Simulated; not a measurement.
## Run report: C2H8FGaSi, single-point calculation

The run: single-point calculation of C2H8FGaSi, SMILES C[SiH]([GaH2])CF. Method and program: RKS B2GP-PLYP/def2-TZVP.

The geometry comes from this level: PBE0-D4/def2-TZVP. Figures and captions count atoms from 1; the log counts them from 0 in places.

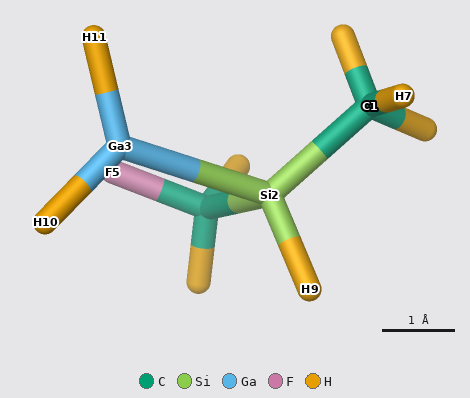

*The structure (stick view, seen at a tilt; atoms are numbered from 1 in the order of the input). Sticks mark near contacts.*

**Input**
```yaml
crystal:
  periodic: [false, false, false]
  atoms:
    - {symbol: C, position_ang: [-1.921691, 0.062255, 0.433217]}
    - {symbol: Si, position_ang: [-0.065149, 0.002328, 0.704983]}
    - {symbol: Ga, position_ang: [1.224365, -1.725036, -0.375221]}
    - {symbol: C, position_ang: [0.831002, 1.301017, -0.387499]}
    - {symbol: F, position_ang: [1.608629, 0.545599, -1.321132]}
    - {symbol: H, position_ang: [-2.337733, 1.027743, 0.731886]}
    - {symbol: H, position_ang: [-2.420561, -0.712124, 1.020865]}
    - {symbol: H, position_ang: [-2.163935, -0.108931, -0.618159]}
    - {symbol: H, position_ang: [0.227690, 0.312503, 2.135112]}
    - {symbol: H, position_ang: [2.672012, -2.082580, 0.122852]}
    - {symbol: H, position_ang: [0.635973, -2.491990, -1.617422]}
    - {symbol: H, position_ang: [1.536494, 1.933076, 0.155278]}
    - {symbol: H, position_ang: [0.172905, 1.936140, -0.984760]}
basis:
  gaussian: {orbitals: def2-TZVP}
hamiltonian: {xc: {name: B2GP-PLYP}, pseudopotentials: {relativity: none}}
output: {forces: true}
```

Command:
```bash
dft run in.yaml --threads 4 --pin off --events-out ev --progress --plain --max-ram 10444MiB
```

**Log**
```
Functional definition: B2GP-PLYP
  name "B2GP-PLYP"
  cite "Karton, Tarnopolsky, Lamère, Schatz & Martin, J. Phys. Chem. A 112, 12868 (2008) doi:10.1021/jp801805p"
  cite "Becke, Phys. Rev. A 38, 3098 (1988) doi:10.1103/PhysRevA.38.3098"
  cite "Lee, Yang & Parr, Phys. Rev. B 37, 785 (1988) doi:10.1103/PhysRevB.37.785"
  parameter a = 0.65
  parameter c = 0.36
  exchange = (1 - a)*b88_x + a*exact_x
  correlation = (1 - c)*lyp_c + c*(mp2_os + mp2_ss)
1542 factors; integrals over basis functions are off by at most 1.3e-3 eV
mean field evaluation 1: about -65141.6283 eV, gradient 4.2e1 eV
mean field evaluation 2: about -65141.7419 eV, gradient 4.2e1 eV
mean field evaluation 4: about -65145.4936 eV, gradient 3.9e0 eV
mean field evaluation 8: about -65145.5232 eV, gradient 3.3e-1 eV
mean field evaluation 16: about -65145.5235 eV, gradient 3.1e-4 eV
mean field -65145.52348818 eV, -2394.0538309688 hartree, gradient 5.7e-6 eV, S^2 0.000000; 0 other end points of the search recorded, 0 dependent functions left out
17 core orbitals not correlated: weight in the atoms' cores, before any rotation towards them, 1.000 or more for the frozen orbitals, at most 0.000 for the correlated occupied ones
reference -65145.52363840 eV, -2394.0538364894 hartree; 20, 20 occupied and 189, 189 virtual orbitals, 1542 factors
second order -29.25184404 eV of doubles, -0.00000000 eV of singles
the calculation of the forces begins
Total energy: -65156.05430226 eV, -2394.4408312482 hartree
Atom 0 at    -1.921691     0.062255     0.433217 Å, force    -0.108524     0.011739    -0.007569 eV/Å
Atom 1 at    -0.065149     0.002328     0.704983 Å, force     0.064559    -0.017277     0.157980 eV/Å
Atom 2 at     1.224365    -1.725036    -0.375221 Å, force     0.054099    -0.082255    -0.042376 eV/Å
Atom 3 at     0.831002     1.301017    -0.387499 Å, force    -0.124517     0.311369     0.143353 eV/Å
Atom 4 at     1.608629     0.545599    -1.321132 Å, force     0.103708    -0.122812    -0.122258 eV/Å
Atom 5 at    -2.337733     1.027743     0.731886 Å, force     0.025453    -0.094589    -0.033087 eV/Å
Atom 6 at    -2.420561    -0.712124     1.020865 Å, force     0.036928     0.074468    -0.056356 eV/Å
Atom 7 at    -2.163935    -0.108931    -0.618159 Å, force     0.010332     0.020123     0.099544 eV/Å
Atom 8 at     0.227690     0.312503     2.135112 Å, force    -0.036959    -0.027121    -0.155693 eV/Å
Atom 9 at     2.672012    -2.082580     0.122852 Å, force    -0.084468     0.019355    -0.033639 eV/Å
Atom 10 at     0.635973    -2.491990    -1.617422 Å, force     0.041121     0.045027     0.072163 eV/Å
Atom 11 at     1.536494     1.933076     0.155278 Å, force    -0.076574    -0.070257    -0.081871 eV/Å
Atom 12 at     0.172905     1.936140    -0.984760 Å, force     0.094841    -0.067772     0.059809 eV/Å
Dipole moment:    -0.351569     0.307827     0.208311 e Å
```

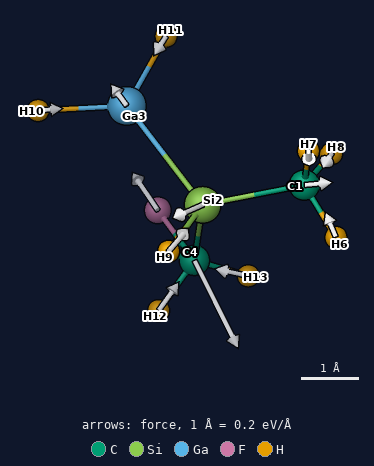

*Forces on the atoms as white arrows (ball-and-stick view, seen at a tilt; atoms are numbered from 1 in the order of the input).*

The largest act on C4 (0.36 eV/Å); F5 (0.20 eV/Å); Si2 (0.17 eV/Å); H9 (0.16 eV/Å), among others. The geometry is not a stationary point of this energy.

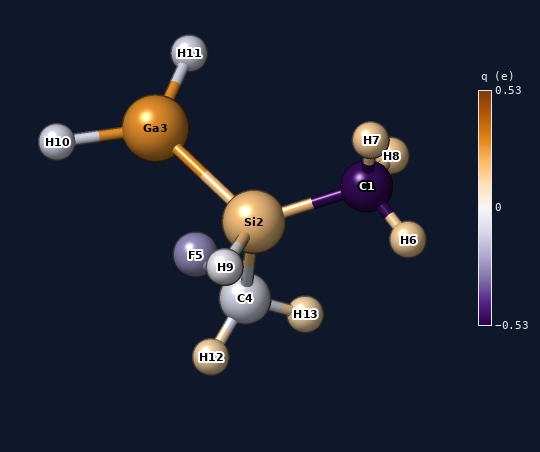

*Mulliken charges, as the colour of each atom (ball-and-stick view, seen at a tilt; atoms are numbered from 1 in the order of the input; Mulliken charges depend strongly on the basis).*

By element: C −0.50 to −0.10, Si +0.17, Ga +0.28, F −0.27 and H −0.10 to +0.14 e.

**Results in brief**

```tsv
quantity	value
outcome	converged
total energy	−65156.0543 eV
mean-field energy	−65145.5236 eV
SCF solution under orbital rotations	stable
largest force (length of the vector)	0.365 eV/Å
dipole moment	2.46 D
hardware	4 threads of Arm Neoverse V1, 23 GiB of memory available, shared host
wall time	16 s (CPU time 60 s)
peak memory	0.78 GiB
```
